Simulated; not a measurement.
# Single-point calculation of CsGeI$_{3}$

- system: CsGeI$_{3}$ (5 atoms in the cell)
- method: DFT PBE, scalar-relativistic, plane waves, PAW, no spin polarisation

The structure derives from an entry of the Crystallography Open Database. Figures and captions count atoms from 1; the log counts them from 0 in places.

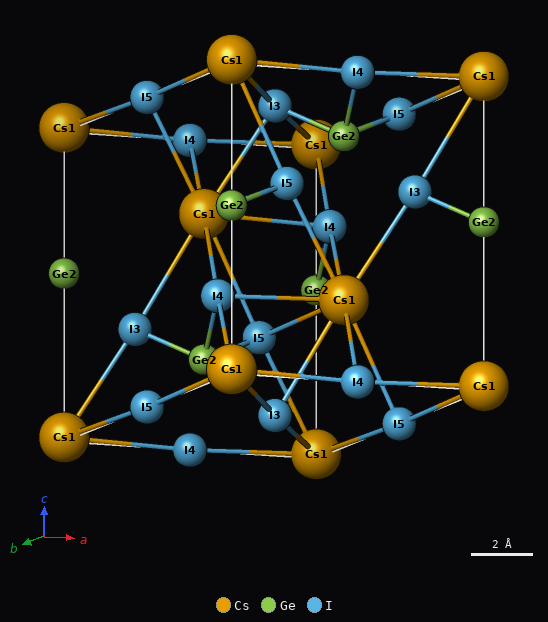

Figure 1. The structure as given in the input (ball-and-stick view of the cell 3 times as large as that of the calculation, set on its symmetry axes, seen at an oblique angle; atoms are numbered from 1 in the order of the input). Near neighbours in the crystal (not all of them lie inside the picture): Cs has 12 I at 4.26 to 4.50 Å; Ge has 3 I at 2.78 Å; I has 4 Cs at 4.26 to 4.50 Å and 1 Ge at 2.78 Å.

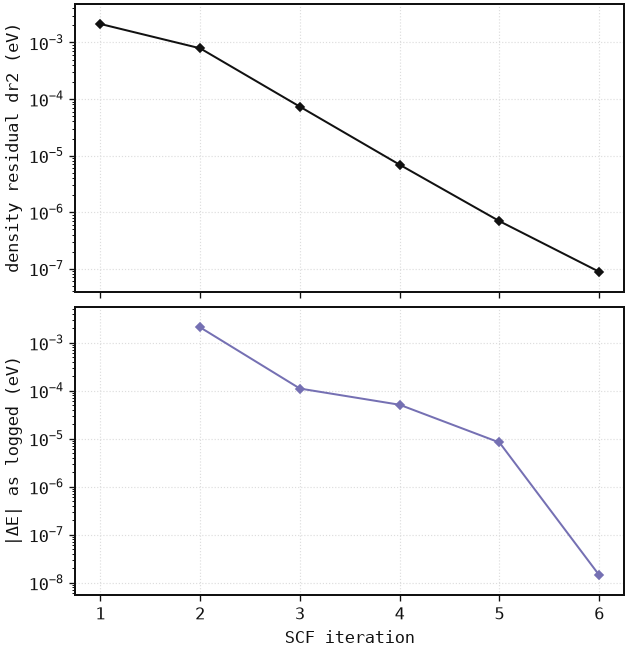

Figure 2. Convergence of the self-consistent field: density residual dr2 and size of the energy change against the SCF iteration. The residual falls at every step.

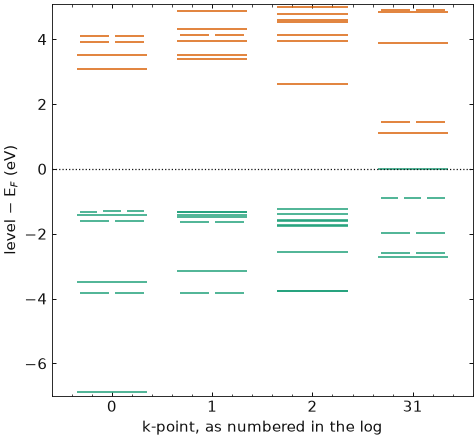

Figure 3. Kohn–Sham levels near the Fermi level (dotted) at the few k-points that the log prints; levels within 0.02 eV of each other stand side by side. Among these points the highest filled and lowest empty levels are 1.10 eV apart, which is the gap on the mesh.

The input and output of the run follow.

**Input**
```yaml
crystal:
  lattice:
    - [4.257412186, 2.4580180717, 3.6556401296]
    - [-4.257412186, 2.4580180717, 3.6556401296]
    - [0.0, -4.9160361433, 3.6556401297]
  atoms:
    - { symbol: Cs, position: [0.0140649167, 0.0140649167, 0.0140649167] }
    - { symbol: Ge, position: [0.54314074, 0.54314074, 0.54314074] }
    - { symbol: I, position: [0.5040364735, 0.9967513964, 0.5040364735] }
    - { symbol: I, position: [0.5040364735, 0.5040364735, 0.9967513964] }
    - { symbol: I, position: [0.9967513964, 0.5040364735, 0.5040364735] }
basis:
  ecutwfc: 420
  xc_grid: 2
kpoints:
  mp_grid: { grid: [6, 6, 6] }
hamiltonian:
  xc: pbe
scf:
  occupations: { method: fixed }
output:
  forces: true
  stress: true
  eigenvalues: true
  polarization: {}
```

Command:
```bash
dft run input.yaml --threads 4 --pin off --max-ram 10240MiB --backend cpu --events-out ev --progress --plain --runs-dir out
```

**What the program printed**
```
Engine: dft, x86_64-unknown-linux-gnu
Pseudopotentials: kind: paw
Pseudopotential: Cs, paw, valence charge 9, recommended cutoff 420 eV (normal), Cs.paw
Pseudopotential: Ge, paw, valence charge 14, recommended cutoff 420 eV (normal), Ge.paw
Pseudopotential: I, paw, valence charge 17, recommended cutoff 420 eV (normal), I.paw
Functional definition: PBE
  parameter kappa = 0.804
  parameter beta = 0.06672455060314922
  exchange = pbe_x(kappa = kappa, mu = beta*pi^2/3)
  correlation = pbe_c(beta = beta)
Crystal: 5 atoms, lattice volume = 229.533 Å³
Basis set: ecut = 420 eV, 4513 PW (Γ), exchange–correlation on 90×90×90 points (8 copies of the dense FFT grid, shifted against one another)
Bands: 45, of which v1, the nominal top of the filled ones, is band 37 counted from 1 (36 counted from 0)
Symmetry: 6 space group operations
Space group: R3m (ITA 160), of the structure as read, at distance tolerance 6.1e-5 Å
k-points: 32 of 216 (time reversal used)
Non-local potential: Cs, projectors of the file, l = 0: 3, l = 1: 2, l = 2: 2, l = 3: 2
Non-local potential: Ge, projectors of the file, l = 0: 2, l = 1: 2, l = 2: 3, l = 3: 1
Non-local potential: I, projectors of the file, l = 0: 2, l = 1: 2, l = 2: 2, l = 3: 2
PAW form: soft (Blöchl's): semilocal exchange-correlation on the pseudo side does not see the compensation charge
PAW one-centre angular grid: Cs, 194 points (default); XC on 64 Gauss nodes
PAW one-centre angular grid: Ge, 590 points (default); XC on 64 Gauss nodes
PAW one-centre angular grid: I, 590 points (default); XC on 64 Gauss nodes
Initial density: superposition of atomic densities (neutral atoms: chi_scale 0, normalization atom), corrected by the library's trained network
Initial wavefunctions: pseudopotential atomic-orbital guess
Functional: x = pbe(κ = 0.804, μ = 0.2195149727645171), c = pbe(β = 0.06672455060314922)
SCF iter   1: F=—  HF=-32508.731915 eV  |F-HF|=—  |Δ(HF+E_count)|=         —  Δρ=7.88e-4  dr2=2.13e-3  ethr=1.77e-3  ⟨swp⟩=5.3  Hψ=4814  notcnv=0  defer=167
preconditioner: auto → Resta (q_TF=auto, 2.259 Å⁻¹)  ε∞=3.0  [insulator: Δε(μ)=1.092 eV  Ē_g=9.735 eV  n_scr=32 (ndim 8)  ℏωp=13.9 eV  f_vac=0.131  ε∞_Penn≈3.0]
SCF iter   2: F=—  HF=-32508.729813 eV  |F-HF|=—  |Δ(HF+E_count)|=   2.10e-3  Δρ=4.49e-4  dr2=7.90e-4  ethr=2.87e-6  ⟨swp⟩=3.5  Hψ=3298  notcnv=0  defer=189
SCF iter   3: F=—  HF=-32508.729924 eV  |F-HF|=—  |Δ(HF+E_count)|=   1.11e-4  Δρ=1.75e-4  dr2=7.32e-5  ethr=1.07e-6  ⟨swp⟩=2.1  Hψ=1967  notcnv=0  defer=189
SCF iter   4: F=—  HF=-32508.729975 eV  |F-HF|=—  |Δ(HF+E_count)|=   5.10e-5  Δρ=5.22e-5  dr2=6.88e-6  ethr=9.89e-8  ⟨swp⟩=2.0  Hψ=1882  notcnv=0  defer=189
SCF iter   5: F=—  HF=-32508.729984 eV  |F-HF|=—  |Δ(HF+E_count)|=   8.34e-6  Δρ=1.69e-5  dr2=6.90e-7  ethr=9.30e-9  ⟨swp⟩=2.0  Hψ=2068  notcnv=0  defer=189
SCF iter   6: F=-32508.729984 eV  HF=-32508.729984 eV  |F-HF|=2.12e-8  |Δ(HF+E_count)|=   1.43e-8  Δρ=6.98e-6  dr2=8.76e-8  ethr=1.35e-10  ⟨swp⟩=16.6  Hψ=9565  notcnv=0
SCF 1 converged in 6 iterations: F = -32508.729984 eV  dr2 = 8.76e-8
  greatest PAW one-centre occupation: 0.999 electrons in one spin orbital (limit 2), on the I atom at site 2 (counted from 0), in its partial waves of l = 2
NSCF: frozen V_eff on 34 k-points
SCF converged after 6 iterations
Free energy (F): -32508.729984 eV
Harris-Foulkes:  -32508.729984 eV  (|F-HF|=2.12e-8)
Internal energy: -32508.729984 eV  (E = F + TS)
E sigma→0 (E₀):  -32508.729984 eV
Fermi energy:    4.328904 eV
--- Per-component energies (eV) ---
  E_band       = -1473.757155
  E_kinetic    = 815.578688
  E_local      = -10370.569057  (includes V_loc(G=0)·N_el)
  E_nonlocal   = 170.880322
  E_hartree    = 5028.649871
  E_xc         = -632.655438
  E_vxc        = -574.517433  (∫ρ·V_xc dr)
  E_paw        = -21529.397341  (= ΣΔE_a)
  E_vpaw       = -1572.416428  (= ΣTr[D̂ρ^β])
  E_aug_tail   = 0.000247  (compensation charges beyond the density's cutoff)
  E_ewald      = -5991.217276
  E_smearing   = -0.000000  (= −TS)
  E_closure    = 0.000000  (closes the sum)
  Σ components = -32508.729984   (vs F -32508.729984, Δ=0.00e0)
--- Forces (eV/Å), atoms counted from 1 ---
  atom   1  Cs     0.00000000    -0.00000000    -0.00019077
  atom   2  Ge     0.00000000    -0.00000000    -0.00017310
  atom   3  I      0.00002141    -0.00001236     0.00011582
  atom   4  I      0.00000000     0.00002472     0.00011582
  atom   5  I     -0.00002141    -0.00001236     0.00011582
  max |Σ_I F_I| component: 1.64e-5 eV/Å
--- Stress (GPa, compression-positive) ---
        0.000183       0.000000      -0.000000
        0.000000       0.000183       0.000000
        0.000000       0.000000       0.001303
  P = ⅓ Tr σ = 0.0006 GPa (0.006 kbar)
--- Band table (eV; the first three rows and the last of 32) ---
  k-point 0: bands = ["-40.1323", "-40.1319", "-40.1319", "-40.0889", "-40.0886", "-40.0886", "-40.0881", "-40.0881", "-40.0878", "-39.9674", "-39.9674", "-39.9674", "-39.9668", "-39.9668", "-39.9665", "-20.3544", "-20.3544", "-20.3424", "-20.3424", "-20.3369", "-17.0689", "-8.3118", "-7.4826", "-7.4826", "-3.8743", "-3.8731", "-3.8731", "-2.5611", "0.4893", "0.4893", "0.8437", "2.7323", "2.7323", "2.9186", "3.0098", "3.0244", "3.0244", "7.4262", "7.8505", "8.2463", "8.2463", "8.4243", "8.4243", "9.4934", "9.4934"]
  k-point 1: bands = ["-40.1323", "-40.1320", "-40.1319", "-40.0889", "-40.0886", "-40.0886", "-40.0881", "-40.0881", "-40.0878", "-39.9674", "-39.9674", "-39.9674", "-39.9668", "-39.9668", "-39.9665", "-20.3544", "-20.3544", "-20.3424", "-20.3424", "-20.3369", "-17.0687", "-8.2763", "-7.5238", "-7.4818", "-3.8726", "-3.8709", "-3.8665", "-2.6813", "0.4994", "0.5172", "1.1781", "2.6812", "2.6963", "2.8555", "2.8956", "2.9879", "3.0164", "7.7122", "7.8570", "8.2902", "8.4506", "8.4647", "8.6527", "9.1921", "9.5462"]
  k-point 2: bands = ["-40.1323", "-40.1320", "-40.1319", "-40.0888", "-40.0886", "-40.0885", "-40.0882", "-40.0881", "-40.0878", "-39.9674", "-39.9674", "-39.9674", "-39.9668", "-39.9667", "-39.9666", "-20.3544", "-20.3543", "-20.3424", "-20.3424", "-20.3369", "-17.0685", "-8.1902", "-7.6214", "-7.4800", "-3.8684", "-3.8665", "-3.8566", "-2.8815", "0.5570", "0.5773", "1.7707", "2.5727", "2.5983", "2.7199", "2.7671", "2.9393", "3.0912", "6.9425", "8.2794", "8.4530", "8.8535", "8.9095", "9.1188", "9.3408", "9.8256"]
  k-point 31: bands = ["-40.1322", "-40.1320", "-40.1320", "-40.0887", "-40.0885", "-40.0885", "-40.0882", "-40.0882", "-40.0879", "-39.9675", "-39.9674", "-39.9674", "-39.9667", "-39.9667", "-39.9667", "-20.3543", "-20.3543", "-20.3424", "-20.3424", "-20.3370", "-17.0674", "-7.8724", "-7.6538", "-7.6538", "-3.9542", "-3.8986", "-3.8970", "-3.8970", "1.6199", "1.7519", "1.7519", "2.3586", "2.3586", "3.4335", "3.4398", "3.4398", "4.3289", "5.4330", "5.7846", "5.7846", "8.2235", "9.1781", "9.2272", "9.2272", "10.4008"]
--- Formal polarisation (Berry phase): one branch of a lattice of values; only differences between neighbouring runs are physical ---
  axis  mesh            electronic          ionic      p = total  spread (rad)  least overlap  resolved gap  δp at fixed H ≤   (phases in cycles; p mod 1; gap in eV; gap and δp judge the states as solved, not the mesh's step, its correction or the SCF's stop)
  b1    6×6×6          -0.56991384    41.81256845    41.24265460      0.031645         0.8696        1.1040           1.4e-5
  b2    6×6×6          -0.56991384    41.81256845    41.24265460      0.031645         0.8696        1.1040           1.4e-5
  b3    6×6×6          -0.56991384    41.81256845    41.24265460      0.031645         0.8696        1.1040           1.4e-5
  quantum along a1:   0.02669011 e/Å² =    42.762263 µC/cm²
  quantum along a2:   0.02669011 e/Å² =    42.762263 µC/cm²
  quantum along a3:   0.02669011 e/Å² =    42.762263 µC/cm²
  P = (  0.00000000,   0.00000000,   1.97054268) e/Å² = (    0.000000,     0.000000,  3157.157433) µC/cm²  (mod the quanta)
```

**Key numbers**

| quantity | value |
| --- | --- |
| outcome | converged |
| space group (tolerance 0.01 Å) | R3m (160) |
| electrons treated | 74 |
| free energy | −32508.7300 eV |
| Fermi energy | 4.329 eV |
| gap on the k-point mesh | 1.10 eV |
| pressure | 0.00 GPa |
| largest force (length of the vector) | under 0.001 eV/Å |
| hardware | 4 threads of Intel Xeon (Sapphire Rapids), 64 GiB of memory available, shared host |
| wall time | 16 s (CPU time 60 s) |
| peak memory | 1.1 GiB |
